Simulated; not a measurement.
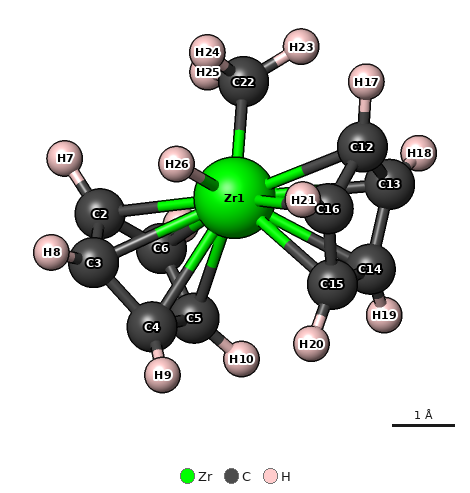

Figure 1. The structure (ball-and-stick view, seen at a tilt; atoms are numbered from 1 in the order of the input). Sticks mark near contacts. Bond lengths as drawn: C–C 1.42 to 1.43 Å, C–H 1.09 to 1.13 Å, C–Zr 2.24 to 2.53 Å and H–Zr 1.86 Å.

# Single-point calculation of C11H14Zr

System: C11H14Zr.
Method: RKS r2SCAN-D4/def2-TZVP.

The geometry comes from this level: r2SCAN-D4/def2-SVP.

Input
```yaml
crystal:
  periodic: [false, false, false]
  atoms:
    - {symbol: Zr, position_ang: [0.320429, -0.091892, 0.012463]}
    - {symbol: C, position_ang: [0.511396, 0.239576, 2.514424]}
    - {symbol: C, position_ang: [0.148144, -1.121226, 2.318321]}
    - {symbol: C, position_ang: [-1.150130, -1.142817, 1.743676]}
    - {symbol: C, position_ang: [-1.593931, 0.205494, 1.599627]}
    - {symbol: C, position_ang: [-0.566920, 1.057401, 2.085088]}
    - {symbol: H, position_ang: [1.463085, 0.595769, 2.912791]}
    - {symbol: H, position_ang: [0.756769, -1.990424, 2.563929]}
    - {symbol: H, position_ang: [-1.715823, -2.036172, 1.474038]}
    - {symbol: H, position_ang: [-2.563596, 0.524717, 1.214544]}
    - {symbol: H, position_ang: [-0.591483, 2.147459, 2.103223]}
    - {symbol: C, position_ang: [0.662119, -0.193713, -2.494572]}
    - {symbol: C, position_ang: [-0.361882, 0.763024, -2.273835]}
    - {symbol: C, position_ang: [-1.477507, 0.086488, -1.713287]}
    - {symbol: C, position_ang: [-1.145946, -1.298226, -1.614221]}
    - {symbol: C, position_ang: [0.173755, -1.471768, -2.105645]}
    - {symbol: H, position_ang: [1.660311, 0.015674, -2.883761]}
    - {symbol: H, position_ang: [-0.295466, 1.832471, -2.473510]}
    - {symbol: H, position_ang: [-2.433249, 0.539278, -1.445574]}
    - {symbol: H, position_ang: [-1.799765, -2.087302, -1.240098]}
    - {symbol: H, position_ang: [0.718756, -2.412583, -2.169243]}
    - {symbol: C, position_ang: [1.654858, 1.701447, -0.067315]}
    - {symbol: H, position_ang: [1.822973, 2.259551, -1.000588]}
    - {symbol: H, position_ang: [2.509422, 0.973262, 0.019772]}
    - {symbol: H, position_ang: [1.749111, 2.389684, 0.785565]}
    - {symbol: H, position_ang: [1.544572, -1.485190, 0.134190]}
basis:
  gaussian: {orbitals: def2-TZVP, initial_orbitals: start.molden}
hamiltonian: {xc: r2scan, dispersion: d4}
scf: {omitted_lower_state_checks: [starts]}
output: {orbitals: {seedname: orbitals}}
```

Machine: 4 threads of Arm Neoverse V2, 23 GiB of memory available, shared host.

Launched with:
```bash
dft run in.yaml --threads 4 --pin off --events-out ev --progress --plain --max-ram 6963MiB
```

What the program printed
```
Functional definition: r2SCAN
  name "r2SCAN"
  cite "Furness, Kaplan, Ning, Perdew & Sun, J. Phys. Chem. Lett. 11, 8208 (2020) doi:10.1021/acs.jpclett.0c02405"
  cite "Furness, Kaplan, Ning, Perdew & Sun, J. Phys. Chem. Lett. 11, 9248 (2020) doi:10.1021/acs.jpclett.0c03077"
  parent r2scan
  parameter k0 = 0.174
  parameter k1 = 0.065
  parameter a1 = 4.9479
  exchange = r2scan_x(k0 = k0, k1 = k1, a1 = a1)
  correlation = r2scan_c
these checks for a lower state are left out or cut short: starts
2917 factors; their error is unknown
mean field evaluation 1: about -12915.2384 eV, gradient 7.3e0 eV
mean field evaluation 2: about -12915.3411 eV, gradient 9.8e-2 eV
mean field evaluation 4: about -12915.2575 eV, gradient 1.2e-3 eV
mean field -12915.25749480 eV, -474.6269586579 hartree, gradient 2.2e-5 eV, S^2 0.000000; 0 other end points of the search recorded, 0 dependent functions left out
reference -12915.25751591 eV, -474.6269594339 hartree; 46, 46 occupied and 419, 419 virtual orbitals, 2917 factors
Total energy: -12915.49126011 eV, -474.6355493748 hartree
Checks for a lower state left out: starts
```

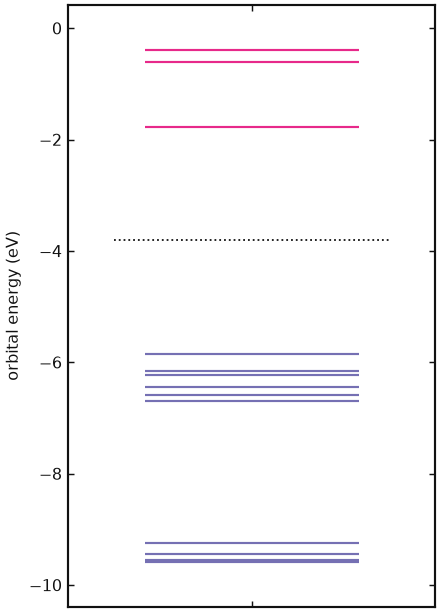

Figure 2. Orbital energies near the frontier; the dotted line parts filled from empty levels, and levels within 0.02 eV of each other stand side by side. Highest filled −5.85 eV, lowest empty −1.77 eV, 4.08 eV apart.

Results in brief

```json
{"quantity": "outcome", "value": "converged"}
{"quantity": "total energy", "value": "−12915.4913 eV"}
{"quantity": "mean-field energy", "value": "−12915.2575 eV"}
{"quantity": "dispersion energy", "value": "−0.2337 eV"}
{"quantity": "SCF solution under orbital rotations", "value": "stable"}
{"quantity": "HOMO", "value": "−5.85 eV"}
{"quantity": "LUMO", "value": "−1.77 eV"}
{"quantity": "wall time", "value": "26 s (CPU time 97 s)"}
{"quantity": "peak memory", "value": "1.4 GiB"}
```
